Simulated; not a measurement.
**GaBr+ (quartet): PBE, r2SCAN, B97M-V, PBE0, B3LYP, wB97M-V, B2PLYP, RPA-PBE over vertical gaps between states, cc-pVDZ**

How well do these functionals follow the top wave-function level for GaBr+ (quartet) over vertical gaps between states?

Computed with an electronic-structure code, Gaussian basis. Level: cc-pVDZ, all electrons in the functionals, frozen cores in the correlation of double hybrids and RPA.

Plan: PBE, r2SCAN, B97M-V, PBE0, B3LYP, wB97M-V, B2PLYP, RPA-PBE, at charge 1, quartet; charge 1, doublet; charge 1, sextet (not every functional at every point).

16 further runs of the same task are left out: 7 for a known fault of the program, 4 that didn't finish, 5 set aside as unsound or not needed. Runs told in other sessions of the task aren't counted.

## Step 1: The geometry

The geometry is a PBE0/def2-TZVP stationary point (not a proven minimum). No spin-orbit coupling is included. The filled d shell of Ga, Br may be among the frozen orbitals whatever the setting's name suggests.

2 atoms, charge 1, spin multiplicity 4.

Atoms are counted from 1 here; the program's logs count them from 0.

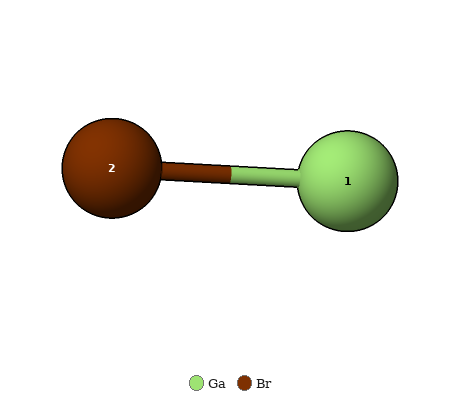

The structure; gallium green, bromine brown; atoms are numbered from 1 in the order of the file.

No dispersion term is added; B97M-V, wB97M-V hold VV10 nonlocal correlation. B3LYP takes the VWN-RPA correlation.

The geometry shown and the zero of energy belong to the point charge 1, quartet. The yardstick, UCCSDT(Q), and other wave-function levels (R restricted, U unrestricted, valence and pair active spaces) come from earlier runs.

## Step 2: PBE, charge 1, quartet

Contents of in.yaml:

```yaml
crystal:
  periodic: [false, false, false]
  atoms:
    - {symbol: Ga, position_ang: [0.000000, 0.000000, 0.000000]}
    - {symbol: Br, position_ang: [0.000000, 0.000000, 2.532600]}
basis:
  gaussian: {orbitals: cc-pVDZ}
total_charge: 1
magnetization: {spin_polarized: true, initial_magnetization: 3}
hamiltonian: {xc: {name: PBE}}
output: {orbitals: {seedname: orbitals}}
```

Run with:

```sh
dft run in.yaml --threads 1 --pin off --events-out ev --progress --plain --max-ram 2393MiB
```

The log of the run:

```text
Functional definition: PBE
  name "PBE"
  cite "Perdew, Burke & Ernzerhof, Phys. Rev. Lett. 77, 3865 (1996) doi:10.1103/PhysRevLett.77.3865"
  parent pbe
  parameter kappa = 0.804
  parameter beta = 0.06672455060314922
  exchange = pbe_x(kappa = kappa, mu = beta*pi^2/3)
  correlation = pbe_c(beta = beta)
639 factors; integrals over basis functions are off by at most 6.5e-4 eV
mean field evaluation 1: about -122390.1329 eV, gradient 1.4e1 eV
mean field evaluation 2: about -122381.0316 eV, gradient 3.0e1 eV
mean field evaluation 4: about -122391.7298 eV, gradient 2.3e0 eV
mean field evaluation 8: about -122391.7671 eV, gradient 2.5e-2 eV
mean field evaluation 16: about -122391.7671 eV, gradient 1.8e-5 eV
mean field evaluation 32: about -122387.0027 eV, gradient 1.2e1 eV
mean field evaluation 64: about -122389.0621 eV, gradient 6.8e0 eV
mean field evaluation 96: about -122388.8963 eV, gradient 2.5e0 eV
mean field -122391.76709459 eV, -4497.8144806069 hartree, gradient 5.3e-6 eV, S^2 3.752615; 10 other end points of the search recorded, 0 dependent functions left out
reference -122391.76712727 eV, -4497.8144818080 hartree; 34, 31 occupied and 20, 23 virtual orbitals, 639 factors
Total energy: -122391.76712727 eV, -4497.8144818080 hartree
```

Run time: 8.5 s. Hardware: 1 thread of AMD EPYC 7B13, shared host.

From the report: ⟨S²⟩ of the determinant 3.753 (pure quartet: 3.75).

## Step 3: PBE, charge 1, doublet

Edit in.yaml of step 2 so:

```diff
@@ -8,3 +8,3 @@
 total_charge: 1
-magnetization: {spin_polarized: true, initial_magnetization: 3}
+magnetization: {spin_polarized: true, initial_magnetization: 1}
 hamiltonian: {xc: {name: PBE}}
```

Launched as before.

The log of the run:

```text
Functional definition: PBE
  name "PBE"
  cite "Perdew, Burke & Ernzerhof, Phys. Rev. Lett. 77, 3865 (1996) doi:10.1103/PhysRevLett.77.3865"
  parent pbe
  parameter kappa = 0.804
  parameter beta = 0.06672455060314922
  exchange = pbe_x(kappa = kappa, mu = beta*pi^2/3)
  correlation = pbe_c(beta = beta)
639 factors; integrals over basis functions are off by at most 6.5e-4 eV
mean field evaluation 1: about -122388.6437 eV, gradient 2.9e1 eV
mean field evaluation 2: about -122252.5718 eV, gradient 9.5e1 eV
mean field evaluation 4: about -122393.9117 eV, gradient 1.4e1 eV
mean field evaluation 8: about -122396.4004 eV, gradient 4.0e-1 eV
mean field evaluation 16: about -122396.4015 eV, gradient 2.1e-4 eV
mean field evaluation 32: about -122396.2283 eV, gradient 1.5e0 eV
mean field -122396.40152205 eV, -4497.9847926747 hartree, gradient 5.3e-6 eV, S^2 0.753590; 4 other end points of the search recorded, 0 dependent functions left out
reference -122396.40155274 eV, -4497.9847938024 hartree; 33, 32 occupied and 21, 22 virtual orbitals, 639 factors
Total energy: -122396.40155274 eV, -4497.9847938024 hartree
```

Run time: 3.2 s. Hardware: 1 thread of AMD EPYC 7B13, shared host.

From the report: ⟨S²⟩ of the determinant 0.754 (pure doublet: 0.75).

From charge 1, quartet: -4.634 eV.

## Step 4: PBE, charge 1, sextet

Edit in.yaml of step 3 so:

```diff
@@ -8,3 +8,3 @@
 total_charge: 1
-magnetization: {spin_polarized: true, initial_magnetization: 1}
+magnetization: {spin_polarized: true, initial_magnetization: 5}
 hamiltonian: {xc: {name: PBE}}
```

Launched as before.

The log of the run:

```text
Functional definition: PBE
  name "PBE"
  cite "Perdew, Burke & Ernzerhof, Phys. Rev. Lett. 77, 3865 (1996) doi:10.1103/PhysRevLett.77.3865"
  parent pbe
  parameter kappa = 0.804
  parameter beta = 0.06672455060314922
  exchange = pbe_x(kappa = kappa, mu = beta*pi^2/3)
  correlation = pbe_c(beta = beta)
639 factors; integrals over basis functions are off by at most 6.5e-4 eV
mean field evaluation 1: about -122383.8390 eV, gradient 7.5e0 eV
mean field evaluation 2: about -122384.1614 eV, gradient 6.6e0 eV
mean field evaluation 4: about -122384.5452 eV, gradient 2.5e-1 eV
mean field evaluation 8: about -122384.5447 eV, gradient 3.3e-3 eV
mean field evaluation 16: about -122382.1454 eV, gradient 5.3e0 eV
mean field evaluation 32: about -122384.0575 eV, gradient 1.4e0 eV
mean field -122384.54465775 eV, -4497.5490609487 hartree, gradient 3.8e-5 eV, S^2 8.752417; 5 other end points of the search recorded, 0 dependent functions left out
reference -122384.54468971 eV, -4497.5490621229 hartree; 35, 30 occupied and 19, 24 virtual orbitals, 639 factors
Total energy: -122384.54468971 eV, -4497.5490621229 hartree
```

Wall time 3.2 s (1 thread of AMD EPYC 7B13, shared host).

From the report: ⟨S²⟩ of the determinant 8.752 (pure sextet: 8.75).

From charge 1, quartet: +7.222 eV.

## Step 5: r2SCAN, charge 1, quartet

Contents of in.yaml:

```yaml
crystal:
  periodic: [false, false, false]
  atoms:
    - {symbol: Ga, position_ang: [0.000000, 0.000000, 0.000000]}
    - {symbol: Br, position_ang: [0.000000, 0.000000, 2.532600]}
basis:
  gaussian: {orbitals: cc-pVDZ}
total_charge: 1
magnetization: {spin_polarized: true, initial_magnetization: 3}
hamiltonian: {xc: {name: r2SCAN}}
output: {forces: true}
```

The command is unchanged.

The log of the run, shortened:

```text
Functional definition: r2SCAN
  name "r2SCAN"
  cite "Furness, Kaplan, Ning, Perdew & Sun, J. Phys. Chem. Lett. 11, 8208 (2020) doi:10.1021/acs.jpclett.0c02405"
  cite "Furness, Kaplan, Ning, Perdew & Sun, J. Phys. Chem. Lett. 11, 9248 (2020) doi:10.1021/acs.jpclett.0c03077"
  parent r2scan
[...]
639 factors; integrals over basis functions are off by at most 6.5e-4 eV
[...]
mean field -122409.44367490 eV, -4498.4640829516 hartree, gradient 1.4e-5 eV, S^2 3.756207; 7 other end points of the search recorded, 0 dependent functions left out
[...]
reference -122409.44368660 eV, -4498.4640833815 hartree; 34, 31 occupied and 20, 23 virtual orbitals, 639 factors
Total energy: -122409.44368660 eV, -4498.4640833815 hartree
Atom 0 at     0.000000     0.000000     0.000000 Å, force     0.000000     0.000000    -0.137056 eV/Å
Atom 1 at     0.000000     0.000000     2.532600 Å, force     0.000000    -0.000000     0.137056 eV/Å
Dipole moment:     0.000000    -0.000000    -0.169146 e Å
```

It took 21 s on 1 thread of AMD EPYC 7B13, shared host.

From the report: ⟨S²⟩ of the determinant 3.756 (pure quartet: 3.75).

## Step 6: r2SCAN, charge 1, doublet

Edit in.yaml of step 5 so:

```diff
@@ -8,4 +8,3 @@
 total_charge: 1
-magnetization: {spin_polarized: true, initial_magnetization: 3}
+magnetization: {spin_polarized: true, initial_magnetization: 1}
 hamiltonian: {xc: {name: r2SCAN}}
-output: {forces: true}
```

Same command.

The log of the run, shortened:

```text
Functional definition: r2SCAN
  name "r2SCAN"
  cite "Furness, Kaplan, Ning, Perdew & Sun, J. Phys. Chem. Lett. 11, 8208 (2020) doi:10.1021/acs.jpclett.0c02405"
  cite "Furness, Kaplan, Ning, Perdew & Sun, J. Phys. Chem. Lett. 11, 9248 (2020) doi:10.1021/acs.jpclett.0c03077"
  parent r2scan
[...]
639 factors; integrals over basis functions are off by at most 6.5e-4 eV
[...]
mean field -122413.80337624 eV, -4498.6242990208 hartree, gradient 5.2e-6 eV, S^2 0.762840; 4 other end points of the search recorded, 0 dependent functions left out
reference -122413.80338785 eV, -4498.6242994473 hartree; 33, 32 occupied and 21, 22 virtual orbitals, 639 factors
Total energy: -122413.80338785 eV, -4498.6242994473 hartree
```

It took 8 s on 1 thread of AMD EPYC 7B13, shared host.

From the report: ⟨S²⟩ of the determinant 0.763 (pure doublet: 0.75).

From charge 1, quartet: -4.360 eV.

## Step 7: r2SCAN, charge 1, sextet

Edit in.yaml of step 6 so:

```diff
@@ -8,3 +8,4 @@
 total_charge: 1
-magnetization: {spin_polarized: true, initial_magnetization: 1}
+magnetization: {spin_polarized: true, initial_magnetization: 5}
 hamiltonian: {xc: {name: r2SCAN}}
+output: {forces: true}
```

Launched as before.

The log of the run, shortened:

```text
Functional definition: r2SCAN
  name "r2SCAN"
  cite "Furness, Kaplan, Ning, Perdew & Sun, J. Phys. Chem. Lett. 11, 8208 (2020) doi:10.1021/acs.jpclett.0c02405"
  cite "Furness, Kaplan, Ning, Perdew & Sun, J. Phys. Chem. Lett. 11, 9248 (2020) doi:10.1021/acs.jpclett.0c03077"
  parent r2scan
[...]
639 factors; integrals over basis functions are off by at most 6.5e-4 eV
[...]
mean field -122402.41064163 eV, -4498.2056237459 hartree, gradient 5.4e-6 eV, S^2 8.755712; 5 other end points of the search recorded, 0 dependent functions left out
[...]
reference -122402.41065250 eV, -4498.2056241456 hartree; 35, 30 occupied and 19, 24 virtual orbitals, 639 factors
Total energy: -122402.41065250 eV, -4498.2056241456 hartree
Atom 0 at     0.000000     0.000000     0.000000 Å, force     0.000000     0.000000    -1.562540 eV/Å
Atom 1 at     0.000000     0.000000     2.532600 Å, force    -0.000000    -0.000000     1.562540 eV/Å
Dipole moment:     0.000000    -0.000000     1.152086 e Å
```

Run time: 9 s. Hardware: 1 thread of AMD EPYC 7B13, shared host.

From the report: ⟨S²⟩ of the determinant 8.756 (pure sextet: 8.75).

From charge 1, quartet: +7.033 eV.

## Step 8: B97M-V, charge 1, quartet

Edit in.yaml of step 7 so:

```diff
@@ -8,4 +8,3 @@
 total_charge: 1
-magnetization: {spin_polarized: true, initial_magnetization: 5}
-hamiltonian: {xc: {name: r2SCAN}}
-output: {forces: true}
+magnetization: {spin_polarized: true, initial_magnetization: 3}
+hamiltonian: {xc: {name: B97M-V}}
```

Launched as before.

The log of the run, shortened:

```text
Functional definition: B97M-V
  name "B97M-V"
  cite "Mardirossian & Head-Gordon, J. Chem. Phys. 142, 074111 (2015) doi:10.1063/1.4907719"
  cite "Becke, J. Chem. Phys. 107, 8554 (1997) doi:10.1063/1.475007"
  cite "Vydrov & Van Voorhis, J. Chem. Phys. 133, 244103 (2010) doi:10.1063/1.3521275"
  # Of w^i u^j: cxij and so on, Table III.
[...]
  gx(w, u) = cx00 + cx01*u + cx02*u^2 + (cx10 + cx11*u)*w
  gss(w, u) = css00 + css02*u^2 + css10*w + (css32*w^3 + css42*w^4)*u^2
  gos(w, u) = cos00 + cos01*u + cos03*u^3 + cos10*w + cos32*w^3*u^2
[...]
      + integral(e_c_pw_mod_opposite_spin*gos(b97_w_opposite, b97_u_opposite)) + vv10(b, c)
639 factors; integrals over basis functions are off by at most 6.5e-4 eV
[...]
mean field -122387.26075262 eV, -4497.6488755938 hartree, gradient 1.3e-5 eV, S^2 3.754261; 12 other end points of the search recorded, 0 dependent functions left out
reference -122387.26079800 eV, -4497.6488772615 hartree; 34, 31 occupied and 20, 23 virtual orbitals, 639 factors
Total energy: -122387.26079800 eV, -4497.6488772615 hartree
```

It took 40 s on 1 thread of AMD EPYC 7B13, shared host.

From the report: ⟨S²⟩ of the determinant 3.754 (pure quartet: 3.75).

## Step 9: B97M-V, charge 1, doublet

Edit in.yaml of step 8 so:

```diff
@@ -8,3 +8,3 @@
 total_charge: 1
-magnetization: {spin_polarized: true, initial_magnetization: 3}
+magnetization: {spin_polarized: true, initial_magnetization: 1}
 hamiltonian: {xc: {name: B97M-V}}
```

Launched as before.

The log of the run, shortened:

```text
Functional definition: B97M-V
  name "B97M-V"
  cite "Mardirossian & Head-Gordon, J. Chem. Phys. 142, 074111 (2015) doi:10.1063/1.4907719"
  cite "Becke, J. Chem. Phys. 107, 8554 (1997) doi:10.1063/1.475007"
  cite "Vydrov & Van Voorhis, J. Chem. Phys. 133, 244103 (2010) doi:10.1063/1.3521275"
  # Of w^i u^j: cxij and so on, Table III.
[...]
  gx(w, u) = cx00 + cx01*u + cx02*u^2 + (cx10 + cx11*u)*w
  gss(w, u) = css00 + css02*u^2 + css10*w + (css32*w^3 + css42*w^4)*u^2
  gos(w, u) = cos00 + cos01*u + cos03*u^3 + cos10*w + cos32*w^3*u^2
[...]
      + integral(e_c_pw_mod_opposite_spin*gos(b97_w_opposite, b97_u_opposite)) + vv10(b, c)
639 factors; integrals over basis functions are off by at most 6.5e-4 eV
[...]
mean field -122391.91653659 eV, -4497.8199724990 hartree, gradient 6.0e-6 eV, S^2 0.755163; 4 other end points of the search recorded, 0 dependent functions left out
reference -122391.91658015 eV, -4497.8199740996 hartree; 33, 32 occupied and 21, 22 virtual orbitals, 639 factors
Total energy: -122391.91658015 eV, -4497.8199740996 hartree
```

Wall time 14 s (1 thread of AMD EPYC 7B13, shared host).

From the report: ⟨S²⟩ of the determinant 0.755 (pure doublet: 0.75).

From charge 1, quartet: -4.656 eV.

## Step 10: PBE0, charge 1, quartet

Edit in.yaml of step 9 so:

```diff
@@ -8,3 +8,4 @@
 total_charge: 1
-magnetization: {spin_polarized: true, initial_magnetization: 1}
-hamiltonian: {xc: {name: B97M-V}}
+magnetization: {spin_polarized: true, initial_magnetization: 3}
+hamiltonian: {xc: {name: PBE0}}
+output: {forces: true, orbitals: {seedname: orbitals}}
```

Launched as before.

The log of the run, shortened:

```text
Functional definition: PBE0
  name "PBE0"
  cite "Adamo & Barone, J. Chem. Phys. 110, 6158 (1999) doi:10.1063/1.478522"
  cite "Perdew, Burke & Ernzerhof, Phys. Rev. Lett. 77, 3865 (1996) doi:10.1103/PhysRevLett.77.3865"
  parent pbe
[...]
639 factors; integrals over basis functions are off by at most 6.5e-4 eV
[...]
mean field -122395.32844392 eV, -4497.9453577809 hartree, gradient 6.5e-7 eV, S^2 3.754698; 4 other end points of the search recorded, 0 dependent functions left out
[...]
reference -122395.32846796 eV, -4497.9453586643 hartree; 34, 31 occupied and 20, 23 virtual orbitals, 639 factors
Total energy: -122395.32846796 eV, -4497.9453586643 hartree
Atom 0 at     0.000000     0.000000     0.000000 Å, force    -0.000000     0.000000    -0.172900 eV/Å
Atom 1 at     0.000000     0.000000     2.532600 Å, force    -0.000000    -0.000000     0.172900 eV/Å
Dipole moment:     0.000000    -0.000000    -0.176804 e Å
```

Wall time 7.5 s (1 thread of AMD EPYC 7B13, shared host).

From the report: ⟨S²⟩ of the determinant 3.755 (pure quartet: 3.75).

## Step 11: PBE0, charge 1, doublet

Edit in.yaml of step 10 so:

```diff
@@ -8,4 +8,4 @@
 total_charge: 1
-magnetization: {spin_polarized: true, initial_magnetization: 3}
+magnetization: {spin_polarized: true, initial_magnetization: 1}
 hamiltonian: {xc: {name: PBE0}}
-output: {forces: true, orbitals: {seedname: orbitals}}
+output: {orbitals: {seedname: orbitals}}
```

Same command.

The log of the run:

```text
Functional definition: PBE0
  name "PBE0"
  cite "Adamo & Barone, J. Chem. Phys. 110, 6158 (1999) doi:10.1063/1.478522"
  cite "Perdew, Burke & Ernzerhof, Phys. Rev. Lett. 77, 3865 (1996) doi:10.1103/PhysRevLett.77.3865"
  parent pbe
  parameter a = 0.25
  parameter kappa = 0.804
  parameter beta = 0.06672455060314922
  exchange = (1 - a)*pbe_x(kappa = kappa, mu = beta*pi^2/3) + a*exact_x
  correlation = pbe_c(beta = beta)
639 factors; integrals over basis functions are off by at most 6.5e-4 eV
mean field evaluation 1: about -122393.6470 eV, gradient 2.5e1 eV
mean field evaluation 2: about -122313.7051 eV, gradient 8.9e1 eV
mean field evaluation 4: about -122399.6306 eV, gradient 3.5e0 eV
mean field evaluation 8: about -122399.7599 eV, gradient 6.0e-2 eV
mean field evaluation 16: about -122399.7600 eV, gradient 4.6e-5 eV
mean field -122399.75999027 eV, -4498.1082141053 hartree, gradient 4.4e-6 eV, S^2 0.760978; 1 other end points of the search recorded, 0 dependent functions left out
reference -122399.76001315 eV, -4498.1082149463 hartree; 33, 32 occupied and 21, 22 virtual orbitals, 639 factors
Total energy: -122399.76001315 eV, -4498.1082149463 hartree
```

Run time: 2.8 s. Hardware: 1 thread of AMD EPYC 7B13, shared host.

From the report: ⟨S²⟩ of the determinant 0.761 (pure doublet: 0.75).

From charge 1, quartet: -4.432 eV.

## Step 12: PBE0, charge 1, sextet

Edit in.yaml of step 11 so:

```diff
@@ -8,4 +8,4 @@
 total_charge: 1
-magnetization: {spin_polarized: true, initial_magnetization: 1}
+magnetization: {spin_polarized: true, initial_magnetization: 5}
 hamiltonian: {xc: {name: PBE0}}
-output: {orbitals: {seedname: orbitals}}
+output: {forces: true, orbitals: {seedname: orbitals}}
```

Launched as before.

The log of the run, shortened:

```text
Functional definition: PBE0
  name "PBE0"
  cite "Adamo & Barone, J. Chem. Phys. 110, 6158 (1999) doi:10.1063/1.478522"
  cite "Perdew, Burke & Ernzerhof, Phys. Rev. Lett. 77, 3865 (1996) doi:10.1103/PhysRevLett.77.3865"
  parent pbe
[...]
639 factors; integrals over basis functions are off by at most 6.5e-4 eV
[...]
mean field -122388.25276230 eV, -4497.6853312773 hartree, gradient 4.1e-6 eV, S^2 8.753341; 2 other end points of the search recorded, 0 dependent functions left out
[...]
reference -122388.25278625 eV, -4497.6853321574 hartree; 35, 30 occupied and 19, 24 virtual orbitals, 639 factors
Total energy: -122388.25278625 eV, -4497.6853321574 hartree
Atom 0 at     0.000000     0.000000     0.000000 Å, force    -0.000000    -0.000000    -1.585787 eV/Å
Atom 1 at     0.000000     0.000000     2.532600 Å, force    -0.000000     0.000000     1.585787 eV/Å
Dipole moment:     0.000000    -0.000000     1.134265 e Å
```

Run time: 3.2 s. Hardware: 1 thread of AMD EPYC 7B13, shared host.

From the report: ⟨S²⟩ of the determinant 8.753 (pure sextet: 8.75).

From charge 1, quartet: +7.076 eV.

## Step 13: B3LYP, charge 1, quartet

Contents of in.yaml:

```yaml
crystal:
  periodic: [false, false, false]
  atoms:
    - {symbol: Ga, position_ang: [0.000000, 0.000000, 0.000000]}
    - {symbol: Br, position_ang: [0.000000, 0.000000, 2.532600]}
basis:
  gaussian: {orbitals: cc-pVDZ}
total_charge: 1
magnetization: {spin_polarized: true, initial_magnetization: 3}
hamiltonian: {xc: {name: B3LYP}}
```

The command is unchanged.

The log of the run, shortened:

```text
Functional definition: B3LYP
  name "B3LYP"
  cite "Stephens, Devlin, Chabalowski & Frisch, J. Phys. Chem. 98, 11623 (1994) doi:10.1021/j100096a001"
  cite "Becke, Phys. Rev. A 38, 3098 (1988) doi:10.1103/PhysRevA.38.3098"
  cite "Lee, Yang & Parr, Phys. Rev. B 37, 785 (1988) doi:10.1103/PhysRevB.37.785"
  cite "Vosko, Wilk & Nusair, Can. J. Phys. 58, 1200 (1980) doi:10.1139/p80-159"
[...]
639 factors; integrals over basis functions are off by at most 6.5e-4 eV
[...]
mean field -122412.30417578 eV, -4498.5692044200 hartree, gradient 7.3e-6 eV, S^2 3.753685; 6 other end points of the search recorded, 0 dependent functions left out
reference -122412.30436243 eV, -4498.5692112794 hartree; 34, 31 occupied and 20, 23 virtual orbitals, 639 factors
Total energy: -122412.30436243 eV, -4498.5692112794 hartree
```

Run time: 8.5 s. Hardware: 1 thread of AMD EPYC 7B13, shared host.

From the report: ⟨S²⟩ of the determinant 3.754 (pure quartet: 3.75).

## Step 14: B3LYP, charge 1, doublet

Edit in.yaml of step 13 so:

```diff
@@ -8,3 +8,3 @@
 total_charge: 1
-magnetization: {spin_polarized: true, initial_magnetization: 3}
+magnetization: {spin_polarized: true, initial_magnetization: 1}
 hamiltonian: {xc: {name: B3LYP}}
```

Launched as before.

The log of the run, shortened:

```text
Functional definition: B3LYP
  name "B3LYP"
  cite "Stephens, Devlin, Chabalowski & Frisch, J. Phys. Chem. 98, 11623 (1994) doi:10.1021/j100096a001"
  cite "Becke, Phys. Rev. A 38, 3098 (1988) doi:10.1103/PhysRevA.38.3098"
  cite "Lee, Yang & Parr, Phys. Rev. B 37, 785 (1988) doi:10.1103/PhysRevB.37.785"
  cite "Vosko, Wilk & Nusair, Can. J. Phys. 58, 1200 (1980) doi:10.1139/p80-159"
[...]
639 factors; integrals over basis functions are off by at most 6.5e-4 eV
[...]
mean field -122416.97238717 eV, -4498.7407580243 hartree, gradient 2.8e-6 eV, S^2 0.756963; 4 other end points of the search recorded, 0 dependent functions left out
reference -122416.97257750 eV, -4498.7407650190 hartree; 33, 32 occupied and 21, 22 virtual orbitals, 639 factors
Total energy: -122416.97257750 eV, -4498.7407650190 hartree
```

It took 5.5 s on 1 thread of AMD EPYC 7B13, shared host.

From the report: ⟨S²⟩ of the determinant 0.757 (pure doublet: 0.75).

From charge 1, quartet: -4.668 eV.

## Step 15: B3LYP, charge 1, sextet

Edit in.yaml of step 14 so:

```diff
@@ -8,3 +8,3 @@
 total_charge: 1
-magnetization: {spin_polarized: true, initial_magnetization: 1}
+magnetization: {spin_polarized: true, initial_magnetization: 5}
 hamiltonian: {xc: {name: B3LYP}}
```

Launched as before.

The log of the run, shortened:

```text
Functional definition: B3LYP
  name "B3LYP"
  cite "Stephens, Devlin, Chabalowski & Frisch, J. Phys. Chem. 98, 11623 (1994) doi:10.1021/j100096a001"
  cite "Becke, Phys. Rev. A 38, 3098 (1988) doi:10.1103/PhysRevA.38.3098"
  cite "Lee, Yang & Parr, Phys. Rev. B 37, 785 (1988) doi:10.1103/PhysRevB.37.785"
  cite "Vosko, Wilk & Nusair, Can. J. Phys. 58, 1200 (1980) doi:10.1139/p80-159"
[...]
639 factors; integrals over basis functions are off by at most 6.5e-4 eV
[...]
mean field -122404.93473103 eV, -4498.2983823205 hartree, gradient 8.1e-6 eV, S^2 8.752321; 2 other end points of the search recorded, 0 dependent functions left out
reference -122404.93492220 eV, -4498.2983893459 hartree; 35, 30 occupied and 19, 24 virtual orbitals, 639 factors
Total energy: -122404.93492220 eV, -4498.2983893459 hartree
```

Wall time 2.6 s (1 thread of AMD EPYC 7B13, shared host).

From the report: ⟨S²⟩ of the determinant 8.752 (pure sextet: 8.75).

From charge 1, quartet: +7.369 eV.

(Part 1 of 2 ends here.)
